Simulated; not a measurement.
**The valence band of ZnCu as photoemission sees it**

Aim: the valence spectrum of ZnCu from He I to hard X-rays, and which orbitals make each feature.

Method: DFT, LDA, plane-wave PAW, default files, scalar-relativistic, in the first sound run; inputs show where later runs differ.

### 1. The starting structure

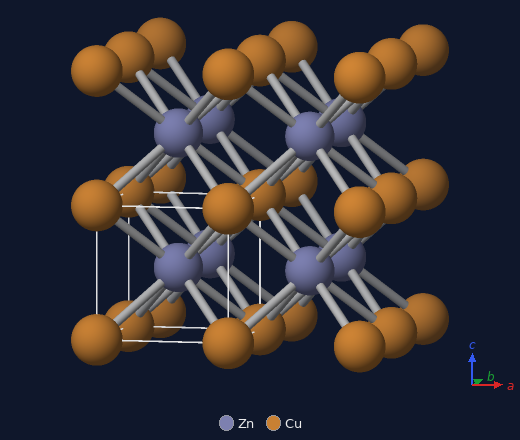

Start, viewed slightly off an axis; zinc blue, copper orange. 2×2×2 cells are drawn. Some periodic images of atoms are drawn too.

Coordinates:

```cif
data_structure
_symmetry_space_group_name_H-M 'P 1'
_symmetry_Int_Tables_number 1
_cell_length_a 2.9450
_cell_length_b 2.9450
_cell_length_c 2.9450
_cell_angle_alpha 90.000
_cell_angle_beta 90.000
_cell_angle_gamma 90.000
_cell_volume 25.54
loop_
_atom_site_label
_atom_site_type_symbol
_atom_site_fract_x
_atom_site_fract_y
_atom_site_fract_z
_atom_site_occupancy
Zn1 Zn 0.50000 0.50000 0.50000 1
Cu2 Cu 0.00000 0.00000 0.00000 1
```

### 2. The base run

The base run gives the projected DOS, from which the spectra are built. The DOS is taken on a denser mesh than the density.

Contents of input.yaml:

```yaml
crystal:
  lattice:
    - [2.945, 0.0, 0.0]
    - [0.0, 2.945, 0.0]
    - [0.0, 0.0, 2.945]
  atoms:
    - { symbol: Zn, position: [0.5, 0.5, 0.5] }
    - { symbol: Cu, position: [0.0, 0.0, 0.0] }
kpoints:
  mp_grid: { grid: [14, 14, 14] }
  band_path:
    path:
      - [[0.0, 0.0, 0.0], [0.0, 0.5, 0.0], [0.5, 0.5, 0.0], [0.0, 0.0, 0.0], [0.5, 0.5, 0.5], [0.0, 0.5, 0.0]]
      - [[0.5, 0.5, 0.5], [0.5, 0.5, 0.0]]
    npoints: 15
scf:
  occupations: { method: fermi_dirac, width: 0.05 }
  n_extra_bands: 8
hamiltonian:
  xc: lda
  pseudopotentials: { kind: paw }
output:
  forces: true
  stress: true
  dos:
    projected: true
    de: 0.05
    e_range: [-30, 12]
    nscf_kmesh: { grid: [22, 22, 22] }
  fatbands: true
  write_density: true
  write_potential: true
  elf: true
  volumetric_format: npy
```

Command:

```sh
dft run input.yaml --threads 2 --pin off --max-ram 4096MiB --backend cpu --events-out ev --progress --plain --runs-dir out
```

Numbers of over 12 decimals in the logs are rounded to 6 here.

Output:

```text
scf.n_extra_bands = 8 over 16 filled bands (N_el = 31.0): the run solves 24 bands
Engine: dft, aarch64-unknown-linux-gnu
Pseudopotentials: kind: paw
Pseudopotential: Zn, paw, valence charge 12, recommended cutoff 420 eV (normal), Zn.paw
Pseudopotential: Cu, paw, valence charge 19, recommended cutoff 420 eV (normal), Cu.paw
Functional definition: SPW92
  exchange = slater_x
  correlation = pw_c
Crystal: 2 atoms, lattice volume = 25.542 Å³
Basis set: ecut = 420 eV, 485 PW (Γ)
Bands: 24, of which v1, the nominal top of the filled ones, is band 16 counted from 1 (15 counted from 0)
Symmetry: 48 space group operations
Space group: Pm-3m (ITA 221), of the structure as read, at distance tolerance 2.9e-5 Å
k-points: 120 of 2744
Non-local potential: Zn, projectors of the file, l = 0: 2, l = 1: 2, l = 2: 3, l = 3: 1
Non-local potential: Cu, projectors of the file, l = 0: 3, l = 1: 2, l = 2: 3, l = 3: 1
PAW form: soft (Blöchl's): semilocal exchange-correlation on the pseudo side does not see the compensation charge
PAW frozen core: Zn, regenerated for the run's functional, and the local potential with it (the file was generated under x = pbe(κ = 0.804, μ = 0.219515), c = pbe(β = 0.066725))
PAW frozen core: Cu, regenerated for the run's functional, and the local potential with it (the file was generated under x = pbe(κ = 0.804, μ = 0.219515), c = pbe(β = 0.066725))
PAW one-centre angular grid: Zn, 590 points (default); XC on 64 Gauss nodes
PAW one-centre angular grid: Cu, 590 points (default); XC on 64 Gauss nodes
Initial density: superposition of atomic densities (neutral atoms: chi_scale 0, normalization atom), corrected by the library's trained network
Initial wavefunctions: pseudopotential atomic-orbital guess
Functional: x = slater, c = lda
SCF iter   1: F=—  HF=-9802.138037 eV  |F-HF|=—  |Δ(HF+E_count)|=         —  Δρ=1.56e-2  dr2=2.78e-2  ethr=1.77e-3  ⟨swp⟩=5.6  Hψ=12082  notcnv=0  defer=11
preconditioner: auto → none  [metal: Δε(μ)=0.111 eV  Ē_g=17.604 eV  σ=0.050 eV  W_gap=0.45  n_scr=6 (ndim 8)  ℏωp=35.2 eV  f_vac=0.000  D(μ)=0.33/eV (n_scr^D=0)  sad-step TF]
SCF iter   2: F=—  HF=-9802.131968 eV  |F-HF|=—  |Δ(HF+E_count)|=   6.07e-3  Δρ=3.13e-3  dr2=9.69e-4  ethr=8.97e-5  ⟨swp⟩=2.0  Hψ=5217  notcnv=0  defer=304
SCF iter   3: F=—  HF=-9802.131838 eV  |F-HF|=—  |Δ(HF+E_count)|=   1.29e-4  Δρ=1.49e-3  dr2=1.95e-4  ethr=3.13e-6  ⟨swp⟩=1.2  Hψ=2603  notcnv=0  defer=304
SCF iter   4: F=—  HF=-9802.131815 eV  |F-HF|=—  |Δ(HF+E_count)|=   2.38e-5  Δρ=2.62e-4  dr2=1.00e-5  ethr=6.28e-7  ⟨swp⟩=2.4  Hψ=3642  notcnv=0  defer=304
SCF iter   5: F=—  HF=-9802.131808 eV  |F-HF|=—  |Δ(HF+E_count)|=   6.96e-6  Δρ=7.22e-5  dr2=9.45e-7  ethr=3.24e-8  ⟨swp⟩=2.0  Hψ=3771  notcnv=0  defer=304
SCF iter   6: F=-9802.131807 eV  HF=-9802.131807 eV  |F-HF|=5.03e-9  |Δ(HF+E_count)|=   1.26e-7  Δρ=8.33e-6  dr2=8.89e-9  ethr=3.23e-10  ⟨swp⟩=10.8  Hψ=18574  notcnv=0
SCF 1 converged in 6 iterations: F = -9802.131807 eV  dr2 = 8.89e-9
  greatest PAW one-centre occupation: 1.000 electrons in one spin orbital (limit 2), on the Cu atom at site 1 (counted from 0), in its partial waves of l = 0
NSCF: frozen V_eff on 92 k-points
NSCF: frozen V_eff on 364 k-points
SCF converged after 6 iterations
Free energy (F): -9802.131807 eV
Harris-Foulkes:  -9802.131807 eV  (|F-HF|=5.03e-9)
Internal energy: -9802.128913 eV  (E = F + TS)
E sigma→0 (E₀):  -9802.130360 eV
Entropy (-TS):   -0.002895 eV (-1.447 meV/atom)
Fermi energy:    14.102187 eV
--- Per-component energies (eV) ---
  E_band       = -327.975261
  E_kinetic    = 432.623874
  E_local      = -5798.645427  (includes V_loc(G=0)·N_el)
  E_nonlocal   = 1008.475398
  E_hartree    = 2523.417429
  E_xc         = -225.553284
  E_vxc        = -170.231536  (∫ρ·V_xc dr)
  E_paw        = -3347.505902  (= ΣΔE_a)
  E_vpaw       = -847.028927  (= ΣTr[D̂ρ^β])
  E_aug_tail   = -0.000093  (compensation charges beyond the density's cutoff)
  E_ewald      = -4396.947710
  E_core_change = 2.006801  (= ΣΔE_core)
  E_smearing   = -0.002895  (= −TS)
  E_closure    = 0.000000  (closes the sum)
  Σ components = -9802.131807   (vs F -9802.131807, Δ=0.00e0)
--- Forces (eV/Å), atoms counted from 1 ---
  atom   1  Zn     0.00000000    -0.00000000    -0.00000000
  atom   2  Cu    -0.00000000     0.00000000     0.00000000
  max |Σ_I F_I| component: 3.27e-29 eV/Å
--- Stress (GPa, compression-positive) ---
       -9.930202       0.000000       0.000000
        0.000000      -9.930202       0.000000
        0.000000       0.000000      -9.930202
  P = ⅓ Tr σ = -9.9302 GPa (-99.302 kbar)
--- Band table (eV; the first three rows and the last of 120) ---
  k-point 0: bands = [... 12 lower, 11.3464, 11.3464, 11.3464, 20.2095, 20.2095, 20.2095, 25.4511, 25.4511, ... 4 higher]
  k-point 1: bands = [... 12 lower, 11.3145, 11.3145, 11.3426, 19.3437, 20.3509, 20.3509, 25.4993, 25.8036, ... 4 higher]
  k-point 2: bands = [... 12 lower, 11.2278, 11.2278, 11.3319, 17.6427, 20.7650, 20.7650, 25.6437, 25.9938, ... 4 higher]
  k-point 119: bands = [... 12 lower, 11.6150, 11.6150, 17.7500, 18.4295, 18.4295, 18.4295, 18.6290, 18.6290, ... 4 higher]
```

It took 7.7 s on 2 threads of Arm Neoverse V1, shared host; peak memory 0.38 GiB; 14 s of CPU time.

The column dr2 measures how far the density is from self-consistency, as an energy; F and HF (Harris–Foulkes) agree once it is small.

This step gave:

```yaml
free_energy: -9802.1318 eV
energy_at_zero_smearing: -9802.1304 eV
smearing_term_ts: 0.002895 eV
fermi_energy: 14.10 eV
symmetry_operations: 48
pressure: -9.930 GPa
zero_of_energy: Fermi level
share_of_occupied_states_in_no_projected_shell: 0.0303 of the occupied states in the window
dos_at_the_fermi_level: 0.5039 states/eV/cell
```

The electronic bands at the labelled points (eV, zero at the Fermi level; # counts the bands kept):

| point | #8 | #9 | #10 | #11 | #12 | #13 | #14 | #15 |
| --- | --- | --- | --- | --- | --- | --- | --- | --- |
| Γ | -3.58 | -2.73 | -2.73 | -2.73 | 6.13 | 6.13 | 6.13 | 11.37 |
| X | -3.70 | -3.29 | -3.29 | -2.81 | -2.00 | 11.62 | 11.62 | 12.22 |
| M | -2.88 | -2.88 | -2.48 | -1.88 | -1.88 | 1.73 | 2.04 | 13.76 |
| Γ | -3.58 | -2.73 | -2.73 | -2.73 | 6.13 | 6.13 | 6.13 | 11.37 |
| R | -4.31 | -2.46 | -2.46 | 3.67 | 4.35 | 4.35 | 4.35 | 4.55 |
| X | -3.70 | -3.29 | -3.29 | -2.81 | -2.00 | 11.62 | 11.62 | 12.22 |
| jump to R | -4.31 | -2.46 | -2.46 | 3.67 | 4.35 | 4.35 | 4.35 | 4.55 |
| M | -2.88 | -2.88 | -2.48 | -1.88 | -1.88 | 1.73 | 2.04 | 13.76 |

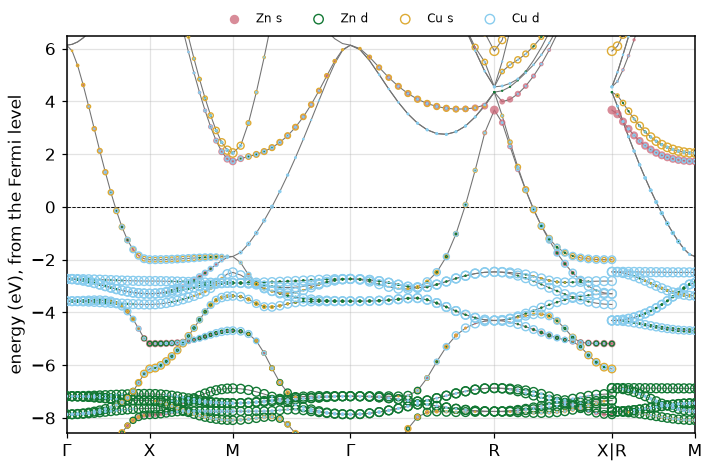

Electronic bands along the path; dots are coloured as in the legend, and their area grows with the weight.

The DOS has structure finer than the step of the table below, so its rows give means over 1 eV, whole bins alone (the curve runs from -11.8 to 12.0 eV). Peaks (eV: height): total -7.4: 14.8, -3.5: 8.17, -3.2: 8.58, -2.8: 13.8; Zn 3d -7.4: 14.2; Cu 3d -3.5: 7.69, -3.2: 8.21, -2.8: 13.3; Cu 4s -7.8: 0.485, -3.8: 0.260, -1.8: 0.245, 2.8: 0.181; Zn 4s -7.9: 0.332, -5.0: 0.392, -1.0: 0.104, 2.5: 0.194.

* holds the states left over by the projection beside any projected weight of its own, shared among the starred shells. The DOS by E, zero at the Fermi level; means over each step; values in states/eV/cell:

| E (eV) | total | Zn 3d | Cu 3d | Cu 4s | Zn 4s | Cu 4p* | Zn 4p* |
| --- | --- | --- | --- | --- | --- | --- | --- |
| -11 | 0 | 0 | 0 | 0 | 0 | 0 | 0 |
| -10 | 0.0889 | 3.7e-4 | 1.1e-4 | 0.0485 | 0.0394 | 2.4e-4 | 1.6e-4 |
| -9 | 0.237 | 0.0152 | 0.00219 | 0.114 | 0.104 | 8.2e-4 | 3.9e-4 |
| -8 | 4.60 | 4.04 | 0.123 | 0.218 | 0.209 | 0.00781 | 0.00645 |
| -7 | 5.79 | 5.46 | 0.119 | 0.0831 | 0.106 | 0.00760 | 0.00679 |
| -6 | 0.500 | 0.107 | 0.0804 | 0.145 | 0.156 | 0.00561 | 0.00494 |
| -5 | 0.906 | 0.0967 | 0.427 | 0.0852 | 0.269 | 0.0145 | 0.0138 |
| -4 | 2.84 | 0.0994 | 2.43 | 0.156 | 0.0639 | 0.0455 | 0.0452 |
| -3 | 6.29 | 0.117 | 5.96 | 0.0555 | 0.0717 | 0.0434 | 0.0431 |
| -2 | 0.797 | 0.0147 | 0.448 | 0.141 | 0.0836 | 0.0549 | 0.0548 |
| -1 | 0.682 | 0.0119 | 0.191 | 0.155 | 0.102 | 0.111 | 0.111 |
| 0 | 0.506 | 0.00711 | 0.0737 | 0.0948 | 0.0862 | 0.122 | 0.122 |
| 1 | 0.369 | 0.00367 | 0.0300 | 0.0557 | 0.0577 | 0.111 | 0.111 |
| 2 | 0.447 | 0.00462 | 0.0330 | 0.0888 | 0.125 | 0.0977 | 0.0977 |
| 3 | 0.699 | 0.00687 | 0.0328 | 0.166 | 0.174 | 0.160 | 0.160 |
| 4 | 0.690 | 0.00439 | 0.0169 | 0.112 | 0.115 | 0.221 | 0.221 |
| 5 | 0.684 | 0.00275 | 0.0103 | 0.0740 | 0.0773 | 0.260 | 0.260 |
| 6 | 0.745 | 0.00190 | 0.00673 | 0.0566 | 0.0451 | 0.318 | 0.318 |
| 7 | 0.760 | 0.00142 | 0.00435 | 0.0385 | 0.0235 | 0.346 | 0.346 |
| 8 | 0.732 | 0.00103 | 0.00285 | 0.0226 | 0.0125 | 0.347 | 0.347 |
| 9 | 0.698 | 7.2e-4 | 0.00187 | 0.0133 | 0.00664 | 0.338 | 0.338 |
| 10 | 0.667 | 5.0e-4 | 0.00122 | 0.00809 | 0.00363 | 0.327 | 0.327 |
| 11 | 0.653 | 3.6e-4 | 8.2e-4 | 0.00518 | 0.00194 | 0.322 | 0.322 |

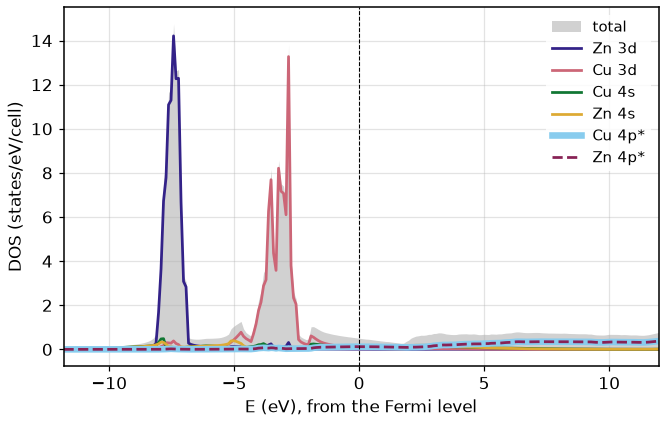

DOS against E.

Sums over each group's atoms; a table of it gives point samples, which can step over narrow peaks. DOS of the group against E, zero at the Fermi level; values in states/eV:

| E (eV) | Zn1: Zn 3d | Cu2: Cu 3d | Cu2: Cu 4s | Zn1: Zn 4s |
| --- | --- | --- | --- | --- |
| -10.0 | 1.5e-4 | 5.3e-5 | 0.0541 | 0.0431 |
| -7.5 | 12.0 | 0.301 | 0.0592 | 0.111 |
| -5.0 | 0.123 | 0.450 | 0.0699 | 0.370 |
| -2.5 | 0.0251 | 1.52 | 0.0631 | 0.0934 |
| 0.0 | 0.00704 | 0.0713 | 0.0939 | 0.0864 |
| 2.5 | 0.00778 | 0.0419 | 0.172 | 0.190 |
| 5.0 | 0.00270 | 0.0102 | 0.0717 | 0.0761 |
| 7.5 | 0.00120 | 0.00348 | 0.0292 | 0.0168 |
| 10.0 | 5.1e-4 | 0.00124 | 0.00809 | 0.00365 |

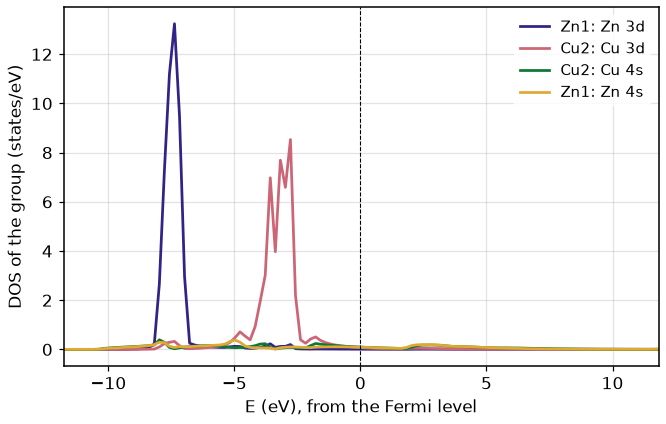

DOS of the group, plotted against E.

This run's widths, added to any smearing of the DOS itself: Gaussian 0.15 eV, Lorentzian 0.05 eV plus 0.03 an eV of depth. Table of intensity by binding energy, zero at the Fermi level; values in % of the maximum within 13 eV:

| binding energy (eV) | 21.2 eV | 60 eV | 600 eV | 1486.7 eV | 8047.8 eV |
| --- | --- | --- | --- | --- | --- |
| -1 | 0.224 | 0.211 | 0.173 | 0.176 | 0.304 |
| 0 | 1.09 | 0.839 | 0.719 | 0.948 | 5.46 |
| 1 | 3.50 | 2.77 | 2.24 | 2.75 | 13.6 |
| 2 | 7.54 | 6.18 | 4.66 | 4.92 | 13.0 |
| 3 | 91.6 | 74.7 | 54.3 | 52.4 | 51.8 |
| 4 | 27.0 | 22.3 | 16.6 | 16.4 | 24.5 |
| 5 | 7.81 | 7.23 | 5.96 | 6.66 | 24.4 |
| 6 | 3.66 | 4.54 | 4.34 | 4.90 | 17.3 |
| 7 | 28.3 | 43.8 | 43.9 | 44.1 | 49.1 |
| 8 | 21.2 | 32.4 | 32.5 | 33.3 | 50.0 |
| 9 | 1.59 | 2.33 | 2.39 | 2.80 | 11.5 |
| 10 | 0.564 | 0.802 | 0.826 | 1.00 | 4.82 |
| 11 | 0.290 | 0.407 | 0.399 | 0.417 | 0.829 |

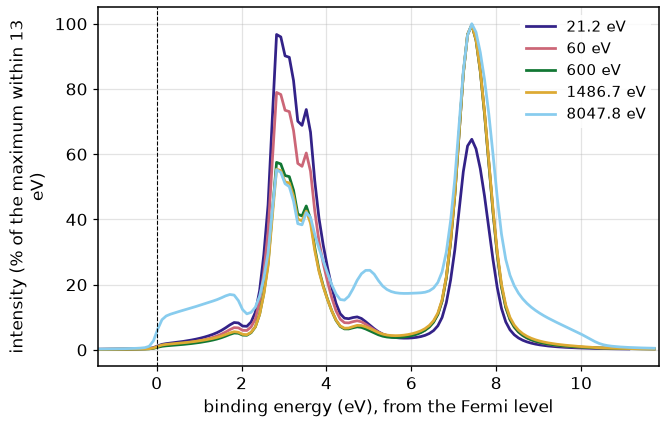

Intensity, plotted against binding energy.

Maxima picked by a test of local sharpness, so broad peaks and shoulders can be missing; peaks within 0.45 eV of a curve's cut are left out. Valence peaks, by row:

| photon energy (eV) | binding energy (eV) | height (% of the maximum within 13 eV) | main shell | its share (%) |
| --- | --- | --- | --- | --- |
| 21.2 | 7.4 | 64.76 | Zn 3d | 94.84 |
| 21.2 | 4.7 | 10.13 | Cu 3d | 89.66 |
| 21.2 | 3.55 | 73.93 | Cu 3d | 98.06 |
| 21.2 | 3.1 | 90.14 | Cu 3d | 98.84 |
| 21.2 | 2.85 | 100 | Cu 3d | 98.69 |
| 21.2 | 1.85 | 8.499 | Cu 3d | 95.09 |
| 60 | 7.4 | 100 | Zn 3d | 97.31 |
| 60 | 4.75 | 8.919 | Cu 3d | 81.19 |
| 60 | 3.55 | 60.59 | Cu 3d | 96.62 |
| 60 | 3.1 | 73.42 | Cu 3d | 97.99 |
| 60 | 2.85 | 81.63 | Cu 3d | 97.62 |
| 60 | 1.85 | 6.915 | Cu 3d | 94.37 |
| 600 | 7.4 | 100 | Zn 3d | 97.95 |
| 600 | 4.75 | 7.069 | Cu 3d | 73.79 |
| 600 | 3.55 | 44.31 | Cu 3d | 95.17 |
| 600 | 3.1 | 53.39 | Cu 3d | 97.07 |
| 600 | 2.85 | 59.44 | Cu 3d | 96.56 |
| 600 | 1.85 | 5.237 | Cu 3d | 89.76 |
| 1487 | 7.4 | 100 | Zn 3d | 97.61 |
| 1487 | 4.75 | 7.558 | Cu 3d | 66 |
| 1487 | 3.55 | 42.77 | Cu 3d | 94.29 |
| 1487 | 3.1 | 51.44 | Cu 3d | 96.36 |
| 1487 | 2.85 | 57.3 | Cu 3d | 95.8 |
| 1487 | 1.85 | 5.617 | Cu 3d | 80.03 |
| 8048 | 7.45 | 100 | Zn 3d | 88.3 |
| 8048 | 5 | 24.53 | Zn 4s | 67.89 |
| 8048 | 3.55 | 42.65 | Cu 3d | 81.19 |
| 8048 | 2.85 | 56.78 | Cu 3d | 83.04 |
| 8048 | 1.75 | 17.04 | Cu 4s | 46.4 |

Shapes are the site's partial DOS without matrix elements, which overweights lines from ligand s bands. Table of intensity by emission energy less the core level's binding energy, zero at the Fermi level; read off at these points; values in % of the unpolarised maximum:

| emission energy less the core level's binding energy (eV) | Zn L-alpha | Cu L-alpha |
| --- | --- | --- |
| -11.50 | 1.65 | 0.384 |
| -11.00 | 2.15 | 0.445 |
| -10.50 | 2.93 | 0.524 |
| -10.00 | 4.23 | 0.635 |
| -9.50 | 6.66 | 0.802 |
| -9.00 | 12.0 | 1.09 |
| -8.50 | 26.3 | 1.71 |
| -8.00 | 63.0 | 3.13 |
| -7.50 | 99.1 | 4.41 |
| -7.42 | 99.7 | 4.44 |
| -7.00 | 73.0 | 3.94 |
| -6.50 | 31.8 | 3.91 |
| -6.00 | 14.8 | 5.31 |
| -5.50 | 8.71 | 8.44 |
| -5.00 | 6.11 | 14.5 |
| -4.50 | 4.57 | 24.6 |
| -4.00 | 3.96 | 50.0 |
| -3.50 | 3.76 | 86.6 |
| -3.12 | 3.38 | 99.9 |
| -3.00 | 3.22 | 98.1 |
| -2.50 | 2.26 | 58.0 |
| -2.00 | 1.50 | 24.3 |
| -1.50 | 1.16 | 13.7 |
| -1.00 | 0.951 | 8.47 |
| -0.50 | 0.782 | 5.44 |
| 0.00 | 0.623 | 3.35 |
| 0.50 | 0.499 | 2.04 |
| 1.00 | 0.423 | 1.44 |

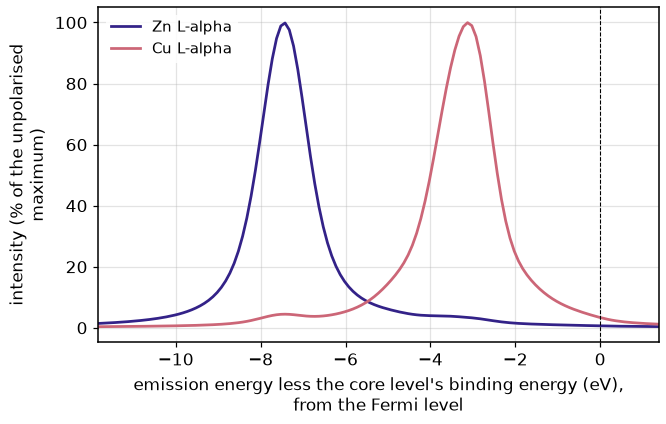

Intensity against emission energy less the core level's binding energy.

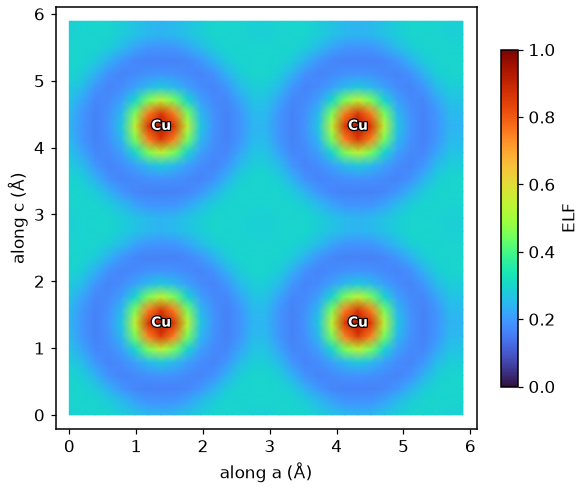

ELF in the ac plane at fractional y = 0.000, with atoms of Cu within 0.2 Å of it. It is the smooth field of the valence electrons, not physical close to the nuclei. The map starts off the cell's origin, so that atoms lie inside it.

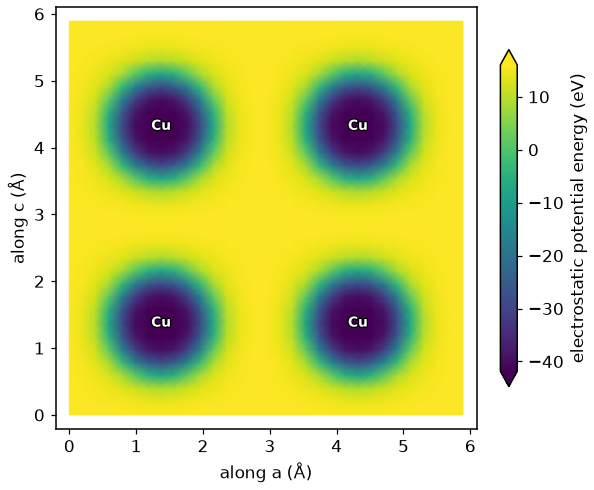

Electrostatic potential energy in the ac plane at fractional y = 0.000, with atoms of Cu within 0.2 Å of it. With pseudopotentials it is smooth inside the atoms' cores, unlike the true potential. The map starts off the cell's origin, so that atoms lie inside it.

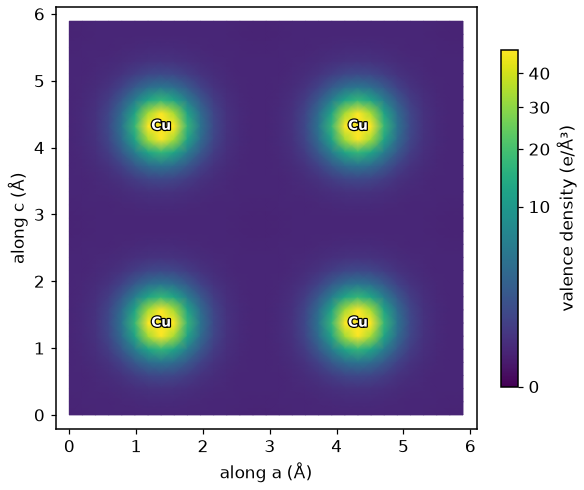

Valence density in the ac plane at fractional y = 0.000, with atoms of Cu within 0.2 Å of it. It is the smooth field of the valence electrons, not physical close to the nuclei. The map starts off the cell's origin, so that atoms lie inside it. The colour scale is stretched toward low values.

The spectra weight each projected shell by its atomic cross section (Dirac–Hartree–Slater) and angular factor, for unpolarised light with the analyser at 45° from the beam. Broadening, on top of any smearing of the DOS itself: a Gaussian of 0.15 eV and a Lorentzian of 0.05 eV plus 0.03 times the binding energy (full widths), Fermi edge at 300 K. Curves are cut 10 eV under the photon energy, above any shell that the free atom's threshold puts out of reach, or at the lower edge of the window: 11.2 eV at 21.2 eV, 11.8 eV at 60 eV, 11.8 eV at 600 eV, 11.8 eV at 1486.7 eV and 11.8 eV at 8047.8 eV. A star in tables and legends marks shells that hold the states left over by the projection (3.0 % of the filled ones), a stand-in for orbitals that the files don't project on. Dipole terms alone, which is rough above 3 keV; no background, satellites or final-state effects.

(Part 1 of 3 ends here.)

[Logs are printed without paths, hosts, clocks, repeated set-up lines and the standing remarks that a program may print on its own settings, such as how far it seeks lower states.]

[Hosts, paths, dates, database ids (printed as entryN), source tags and the programs' standing remarks are cut or masked in the printed files.]

[Maps of the electrostatic potential energy from the program leave out the sawtooth potential of an applied field or a dipole correction, so their vacuum need not be flat; work functions include it.]

[Peak lists hold at most the 14 tallest peaks of each spectrum; further lines can be left out.]
